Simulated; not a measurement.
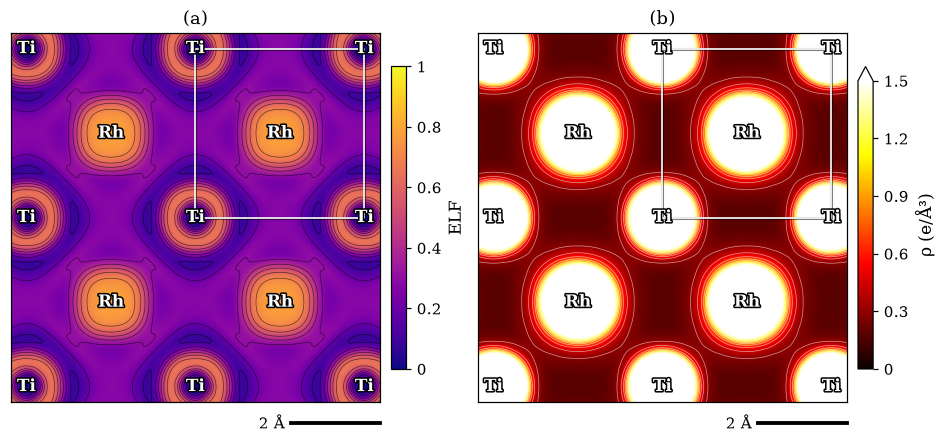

The picture shows: TiRh₃. (a) ELF; (b) valence charge density (pseudo) on the (001) plane of the conventional cell.

Space group Pm-3m; computed pressure about −4 GPa in this cell; computed without spin polarisation.

Method: DFT PBEsol, scalar-relativistic, plane waves, PAW.

The density is the valence pseudo-density of a PAW calculation; it isn't the true density close to the nuclei.

What do the fields say about this system?

The section cuts through Ti and Rh sites.
Ti–Rh (2.70 Å): ρ at the midpoint is about 0.31 e/Å³; the ELF is about 0.30 at the midpoint (no localised pair shows between them).
Between the atoms the lowest density in this plane is 0.18 e/Å³.
The features right at Ti and Rh lie inside the PAW spheres, where the map follows smoothed inner orbitals and isn't to be read closely.

Time and hardware: the PBEsol single point behind this (4 atoms in its input) took 12 s of wall time on one thread of Arm Neoverse V1, with a peak memory of 0.41 GiB. The host was shared with other jobs. The program was a development build.
